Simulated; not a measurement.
# Band structure of RbScS₂ by LDA, PBEsol and PBE

RbScS₂ in the trigonal space group R3̄m, with a = 3.830 Å and c = 22.656 Å. The same cell and path were run with LDA, PBEsol and PBE. Each set has its zero at its own valence-band top.

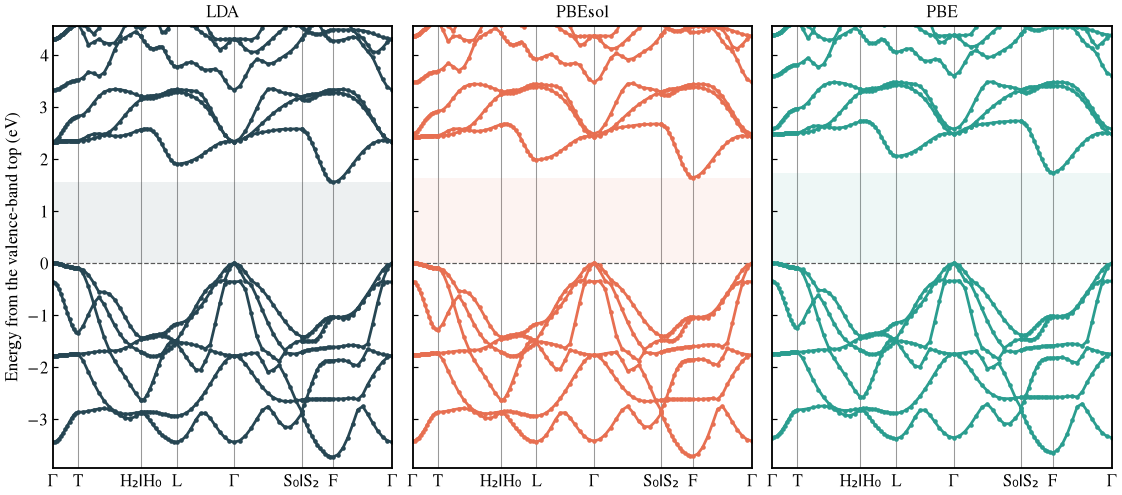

| functional | gap on the path (eV) | smallest vertical gap (eV) | valence top | conduction bottom |
| --- | --- | --- | --- | --- |
| LDA | 1.55 | 2.33 | Γ | F |
| PBEsol | 1.64 | 2.43 | Γ | F |
| PBE | 1.73 | 2.48 | Γ | F |

PBE gives the widest gap on this path, 1.73 eV, and LDA the narrowest, 1.55 eV: 0.18 eV apart. Both band edges stay at the same points.

Unless a measurement is named, the values are calculated.

Wall times of the underlying runs (SCF, bands and DOS, RbScS2, 4 atoms, k-mesh 8×8×8, cutoff 420 eV, dense mesh 14×14×14), all on 4 threads of Arm Neoverse V2, shared host:

| level | wall time |
| --- | --- |
| PBE | 8.7 s |
| LDA | 8.6 s |
| PBEsol | 8.7 s |
